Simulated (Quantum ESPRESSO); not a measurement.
# CsH: infrared lines

CsH (space group Fm3̄m, No. 225); a = 6.094 Å. The modes were computed with LDA in Quantum ESPRESSO (a plane-wave cutoff of 1007 eV and 6 × 6 × 6 k-points), at the computed lattice constants. Each line is drawn with a width of 12 cm⁻¹, chosen for the plot; the lines are those of transverse modes, and the longitudinal ones of polar modes lie higher.

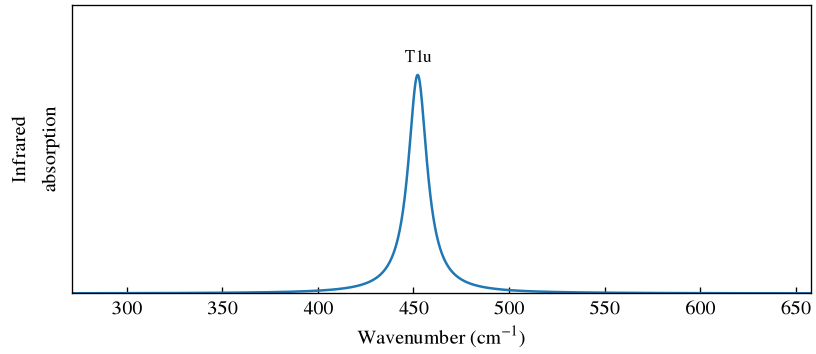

With two atoms in the primitive cell there are 3 optical modes. The two transverse ones lie at 452.2 cm⁻¹; the longitudinal one is lifted by its electric field.

Measured cost of this study's runs, whether or not they are used above (LDA, CsH, 2 atoms, k-mesh 6×6×6, cutoff 74 Ry), on shared hosts:

| program | run | q-mesh | hardware | wall time |
| --- | --- | --- | --- | --- |
| Quantum ESPRESSO's pw.x | SCF | – | 2 MPI ranks of Intel Xeon Platinum 8559C (Emerald Rapids) | 7.5 s |
| Quantum ESPRESSO's ph.x | phonons by linear response | 2×2×2 | 2 MPI ranks of Intel Xeon Platinum 8559C (Emerald Rapids) | 5.7 min |
| Quantum ESPRESSO's dynmat.x | zone-centre modes, IR and Raman | – | 1 thread of Intel Xeon Platinum 8559C (Emerald Rapids) | 0.94 s |

Each time is that of one step. Some steps read the files of earlier runs, which need not all be listed here.

[This study's Quantum ESPRESSO runs used version 7.5.]
